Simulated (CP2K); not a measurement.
# PM6 run of C2H6O (dimethyl ether)

Aim: the vertical singlet–triplet gap of C2H6O (dimethyl ether) at PM6, from 2 runs. 

The results are computed with CP2K 2026.2.

3 further runs of the same task are left out: 3 set aside as unsound or not needed.

**Measured values to compare with.**

From NIST CCCBDB, for the gas: dipole moment 1.3 D.

The results are compared with them further down.

## 1. The structure to begin with

The species is C2H6O (9 atoms), meant as a singlet with charge 0. As SMILES, `COC`. Geometry: relaxed at PBE0-D4/def2-TZVP.

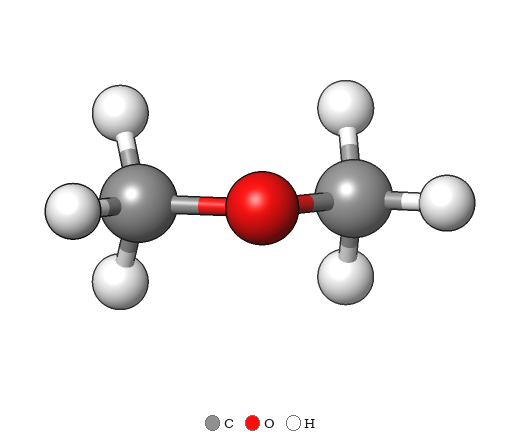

Viewed from a chosen angle; carbon grey, oxygen red, hydrogen white.

## 2. A single-point energy at PM6

Contents of mol.inp:

```
&force_eval
    method QS
    &dft
        &qs
            method PM6
            eps_default 1.0E-10
            &se
                &coulomb
                    cutoff [angstrom] 50
                    rc_range [angstrom] 0
                &end coulomb
                &exchange
                    cutoff [angstrom] 50
                    rc_range [angstrom] 0
                &end exchange
            &end se
        &end qs
        &poisson
            periodic NONE
            poisson_solver ANALYTIC
        &end poisson
        &scf
            scf_guess ATOMIC
            eps_scf 1.0E-07
            max_scf 100
            added_mos 2
            &diagonalization
                algorithm STANDARD
            &end diagonalization
            &mixing
                method DIRECT_P_MIXING
                alpha 0.4
            &end mixing
        &end scf
        &print
            &moments
                periodic F
                reference COM
                max_moment 1
            &end moments
            &mo ON
                energies T
                occupation_numbers T
                ndigits 6
                &each
                    qs_scf 0
                &end each
                add_last NUMERIC
            &end mo
            &hirshfeld OFF
            &end hirshfeld
        &end print
    &end dft
    &subsys
        &cell
            abc 18.7 19.2 19.1
            periodic NONE
        &end cell
        &coord
            C     -0.413190     0.872670    -0.645330
            O      0.563380    -0.127830    -0.595980
            C      0.479050    -0.887610     0.575660
            H     -1.427650     0.449000    -0.618190
            H     -0.283130     1.417120    -1.580990
            H     -0.312930     1.577090     0.193180
            H     -0.493490    -1.394000     0.659910
            H      1.266920    -1.640470     0.540090
            H      0.621040    -0.265980     1.471640
        &end coord
        &topology
            &center_coordinates
            &end center_coordinates
        &end topology
    &end subsys
&end force_eval
&global
    project mol
    run_type ENERGY
    print_level MEDIUM
&end global
```

Started as:

```sh
$ OMP_NUM_THREADS=1 cp2k.psmp -i mol.inp > mol.out 2>&1
```

Standard output:

```text
CP2K| version string:                                       CP2K version 2026.2
 CP2K| Input file name                                                   mol.inp

 GLOBAL| Basis set file name                                           BASIS_SET
 GLOBAL| Potential file name                                           POTENTIAL
 GLOBAL| Coordinate file name                                      __STD_INPUT__
 GLOBAL| Method name                                                        CP2K
 GLOBAL| Project name                                                        mol
 GLOBAL| Run type                                                         ENERGY
 GLOBAL| FFT library                                                       FFTW3
 GLOBAL| Diagonalization library                                       ScaLAPACK
 GLOBAL| Global print level                                               MEDIUM
 GLOBAL| Total number of message passing processes                             1
 GLOBAL| Number of threads for this process                                    1
 GLOBAL| CPU model name                                 Intel(R) Xeon(R) 6975P-C

 CELL| Volume [angstrom^3]:                                          6857.664000
 CELL| Vector a [angstrom]:      18.700     0.000     0.000   |a| =    18.700000
 CELL| Vector b [angstrom]:       0.000    19.200     0.000   |b| =    19.200000
 CELL| Vector c [angstrom]:       0.000     0.000    19.100   |c| =    19.100000
 CELL| Angle (b,c), alpha [degree]:                                    90.000000
 CELL| Angle (a,c), beta  [degree]:                                    90.000000
 CELL| Angle (a,b), gamma [degree]:                                    90.000000
 CELL| Numerically orthorhombic:                                             YES
 CELL| Periodicity                                                          NONE

 GENERATE|  Preliminary Number of Bonds generated:                             0
 GENERATE|  Achieved consistency in connectivity generation.

                                   2008 - 2015

 SEMIEMPIRICAL|                             Coulomb Integral cutoff/taper values
 SEMIEMPIRICAL| Cutoff [a.u.]                                             94.486
 SEMIEMPIRICAL| Taper  [a.u.]                                             94.486
 SEMIEMPIRICAL| Range  [a.u.]                                              0.000

 SEMIEMPIRICAL|                            Exchange Integral cutoff/taper values
 SEMIEMPIRICAL| Cutoff [a.u.]                                             94.486
 SEMIEMPIRICAL| Taper  [a.u.]                                             94.486
 SEMIEMPIRICAL| Range  [a.u.]                                              0.000

 ATOMIC KIND INFORMATION

  1. Atomic kind: C                                     Number of atoms:       2

     Orbital Basis Set                                             Carbon_STO-6G

       Number of orbital shell sets:                                           2
       Number of orbital shells:                                               2
       Number of primitive Cartesian functions:                               12
       Number of Cartesian basis functions:                                    4
       Number of spherical basis functions:                                    4
       Norm type:                                                              2

     AE Potential information for                                         Carbon
       Gaussian exponent of the core charge distribution:               3.373250
       Electronic configuration (s p d ...):                       2   2   0   0

  2. Atomic kind: O                                     Number of atoms:       1

     Orbital Basis Set                                             Oxygen_STO-6G

       Number of orbital shell sets:                                           2
       Number of orbital shells:                                               2
       Number of primitive Cartesian functions:                               12
       Number of Cartesian basis functions:                                    4
       Number of spherical basis functions:                                    4
       Norm type:                                                              2

     AE Potential information for                                         Oxygen
       Gaussian exponent of the core charge distribution:               3.753049
       Electronic configuration (s p d ...):                       2   4   0   0

  3. Atomic kind: H                                     Number of atoms:       6

     Orbital Basis Set                                           Hydrogen_STO-6G

       Number of orbital shell sets:                                           1
       Number of orbital shells:                                               1
       Number of primitive Cartesian functions:                                6
       Number of Cartesian basis functions:                                    1
       Number of spherical basis functions:                                    1
       Norm type:                                                              2

     AE Potential information for                                       Hydrogen
       Gaussian exponent of the core charge distribution:              12.500000
       Electronic configuration (s p d ...):                       1   0   0   0

 MOLECULE KIND INFORMATION

 All atoms are their own molecule, skipping detailed information

 TOTAL NUMBERS AND MAXIMUM NUMBERS

  Total number of            - Atomic kinds:                                   3
                             - Atoms:                                          9
                             - Shell sets:                                    12
                             - Shells:                                        12
                             - Primitive Cartesian functions:                 72
                             - Cartesian basis functions:                     18
                             - Spherical basis functions:                     18

  Maximum angular momentum of the orbital basis functions:                     1

 MODULE QUICKSTEP: ATOMIC COORDINATES IN ANGSTROM

   Atom Kind Element         X             Y             Z       Z(eff)     Mass
      1    1 C     6      9.017175     10.504360      8.959345   4.0000  12.0107
      2    2 O     8      9.993745      9.503860      9.008695   6.0000  15.9994
      3    1 C     6      9.909415      8.744080     10.180335   4.0000  12.0107
      4    3 H     1      8.002715     10.080690      8.986485   1.0000   1.0079
      5    3 H     1      9.147235     11.048810      8.023685   1.0000   1.0079
      6    3 H     1      9.117435     11.208780      9.797855   1.0000   1.0079
      7    3 H     1      8.936875      8.237690     10.264585   1.0000   1.0079
      8    3 H     1     10.697285      7.991220     10.144765   1.0000   1.0079
      9    3 H     1     10.051405      9.365710     11.076315   1.0000   1.0079

 SCF PARAMETERS         Density guess:                                    ATOMIC
                        --------------------------------------------------------
                        max_scf:                                             100
                        max_scf_history:                                       0
                        max_diis:                                              4
                        --------------------------------------------------------
                        eps_scf:                                        1.00E-07
                        eps_scf_history:                                0.00E+00
                        eps_diis:                                       1.00E-01
                        eps_eigval:                                     1.00E-05
                        --------------------------------------------------------
                        level_shift [a.u.]:                             0.000000
                        added MOs                                         2    0
                        --------------------------------------------------------
                        Mixing method:                           DIRECT_P_MIXING
                        --------------------------------------------------------
                        No outer SCF

 PW_GRID| Information for grid number                                          1
 PW_GRID| Cutoff [a.u.]                                                      1.0
 PW_GRID| spherical cutoff:                                                   NO
 PW_GRID|   Bounds   1             -7       7                Points:          15
 PW_GRID|   Bounds   2             -9       8                Points:          18
 PW_GRID|   Bounds   3             -9       8                Points:          18
 PW_GRID| Volume element (a.u.^3)   9.522         Volume (a.u.^3)     46277.8111
 PW_GRID| Grid span                                                    FULLSPACE

 POISSON| Solver                                                        ANALYTIC
 POISSON| Periodicity                                                       NONE

 Extrapolation method: initial_guess

 Number of electrons:                                                         20
 Number of occupied orbitals:                                                 10
 Number of molecular orbitals:                                                12

 Number of orbital functions:                                                 18
 Number of independent orbital functions:                                     18

 SCF WAVEFUNCTION OPTIMIZATION

  Step     Update method      Time    Convergence         Total energy    Change
  ------------------------------------------------------------------------------
     1 P_Mix/Diag. 0.40E+00    0.0     0.75128674       -17.2732985710 -1.73E+01
     2 P_Mix/Diag. 0.40E+00    0.0     0.45388138       -19.0665843148 -1.79E+00
     3 P_Mix/Diag. 0.40E+00    0.0     0.27440901       -20.3794585239 -1.31E+00
     4 P_Mix/Diag. 0.40E+00    0.0     0.16780513       -21.2559507282 -8.76E-01
     5 P_Mix/Diag. 0.40E+00    0.0     0.10278590       -21.8151115735 -5.59E-01
     6 P_Mix/Diag. 0.40E+00    0.0     0.06317261       -22.1631673852 -3.48E-01
     7 DIIS/Diag.  0.54E-02    0.0     0.06812949       -22.3768139425 -2.14E-01
     8 DIIS/Diag.  0.48E-03    0.0     0.00407302       -22.7056641165 -3.29E-01
     9 DIIS/Diag.  0.21E-02    0.0     0.00298687       -22.7056196319  4.45E-05
    10 DIIS/Diag.  0.23E-02    0.0     0.00447979       -22.7056230894 -3.46E-06
    11 DIIS/Diag.  0.16E-03    0.0     0.00043626       -22.7056697441 -4.67E-05
    12 DIIS/Diag.  0.55E-04    0.0     0.00019912       -22.7056700272 -2.83E-07
    13 DIIS/Diag.  0.94E-05    0.0     0.00002028       -22.7056700647 -3.75E-08
    14 DIIS/Diag.  0.44E-05    0.0     0.00001495       -22.7056700658 -1.07E-09
    15 DIIS/Diag.  0.11E-05    0.0     0.00000504       -22.7056700661 -3.41E-10
    16 DIIS/Diag.  0.13E-06    0.0     0.00000034       -22.7056700662 -2.73E-11
    17 DIIS/Diag.  0.79E-07    0.0     0.00000013       -22.7056700662 -3.48E-13
    18 DIIS/Diag.  0.36E-07    0.0     0.00000005       -22.7056700662 -7.11E-14

  *** SCF run converged in    18 steps ***

  Core-core repulsion energy [eV]:                           1160.27283329581178
  Core Hamiltonian energy [eV]:                             -1004.47307770565021
  Two-electron integral energy [eV]:                        -1547.30491896135572
  Electronic energy [eV]:                                   -1778.12553718632807

  Total energy [eV]:                                         -617.85270389051630

  Atomic reference energy [eV]:                               615.97196913287678
  Heat of formation [kcal/mol]:                               -43.37077727391890

 MO| EIGENVALUES AND OCCUPATION NUMBERS
 MO|
 MO|  Index      Eigenvalue [a.u.]        Eigenvalue [eV]             Occupation
 MO|      1              -1.118466             -30.435018               2.000000
 MO|      2              -0.945554             -25.729826               2.000000
 MO|      3              -0.869470             -23.659494               2.000000
 MO|      4              -0.624256             -16.986878               2.000000
 MO|      5              -0.601408             -16.365143               2.000000
 MO|      6              -0.596969             -16.244358               2.000000
 MO|      7              -0.498880             -13.575217               2.000000
 MO|      8              -0.477525             -12.994128               2.000000
 MO|      9              -0.442200             -12.032873               2.000000
 MO|     10              -0.357514              -9.728444               2.000000
 MO|     11               0.089827               2.444322               0.000000
 MO|     12               0.160285               4.361582               0.000000
 MO| Sum:                                                              20.000000
 MO| E(Fermi):           -0.357514 a.u.         -9.728444 eV
 MO| Band gap:            0.447341 a.u.         12.172766 eV

 POPULATION ANALYSIS

  # Atom   Element   Kind        Atomic population                    Net charge
       1      C         1                 4.191893                     -0.191893
       3      C         1                 4.191894                     -0.191894
       2      O         2                 6.396188                     -0.396188
       4      H         3                 0.880553                      0.119447
       5      H         3                 0.848906                      0.151094
       6      H         3                 0.880553                      0.119447
       7      H         3                 0.880554                      0.119446
       8      H         3                 0.848906                      0.151094
       9      H         3                 0.880553                      0.119447
 # Total charge                          20.000000                     -0.000000

 SE_DIPOLE| Dipole type                                             non-periodic
 SE_DIPOLE| Moment [a.u.]           0.50977967      -0.11565941      -0.53926453
 SE_DIPOLE| Moment [Debye]          1.29573055      -0.29397688      -1.37067360
 SE_DIPOLE| Derivative [a.u.]       0.00000000       0.00000000       0.00000000

 ENERGY| Total FORCE_EVAL ( QS ) energy [hartree]            -22.705670066156934

 MEMORY| Estimated peak process memory [MiB]                                 188

 -------------------------------------------------------------------------------
 ----                             MULTIGRID INFO                            ----
 -------------------------------------------------------------------------------
 total grid count     :           930              cutoff [a.u.]            1.00

 -------------------------------------------------------------------------------
 -                                                                             -
 -                                T I M I N G                                  -
 -                                                                             -
 -------------------------------------------------------------------------------
 SUBROUTINE                       CALLS  ASD         SELF TIME        TOTAL TIME
                                MAXIMUM       AVERAGE  MAXIMUM  AVERAGE  MAXIMUM
 CP2K                                 1  1.0    0.003    0.003    0.029    0.029
 qs_energies                          1  2.0    0.000    0.000    0.021    0.021
 scf_env_do_scf                       1  3.0    0.000    0.000    0.020    0.020
 scf_env_do_scf_inner_loop           18  4.0    0.001    0.001    0.020    0.020
 qs_scf_new_mos                      18  5.0    0.000    0.000    0.014    0.014
 calculate_dm_sparse                 18  6.0    0.000    0.000    0.008    0.008
 cp_dbcsr_plus_fm_fm_t               18  7.0    0.000    0.000    0.008    0.008
 dbcsr_multiply_generic              18  8.0    0.000    0.000    0.006    0.006
 qs_ks_update_qs_env                 18  5.0    0.000    0.000    0.004    0.004
 rebuild_ks_matrix                   18  6.0    0.000    0.000    0.004    0.004
 build_se_fock_matrix                18  7.0    0.000    0.000    0.003    0.003
 make_m2s                            36  9.0    0.000    0.000    0.003    0.003
 qs_init_subsys                       1  2.0    0.000    0.000    0.003    0.003
 build_fock_matrix_coulomb           18  8.0    0.001    0.001    0.003    0.003
 dbcsr_complete_redistribute         54  8.3    0.001    0.001    0.002    0.002
 -------------------------------------------------------------------------------

 -------------------------------------------------------------------------------
```

Run time: 0.94 s. Hardware: 1 thread of Intel Xeon 6975P-C (Granite Rapids), shared host; peak memory 0.19 GiB.

(Continued in part 2 of 2.)
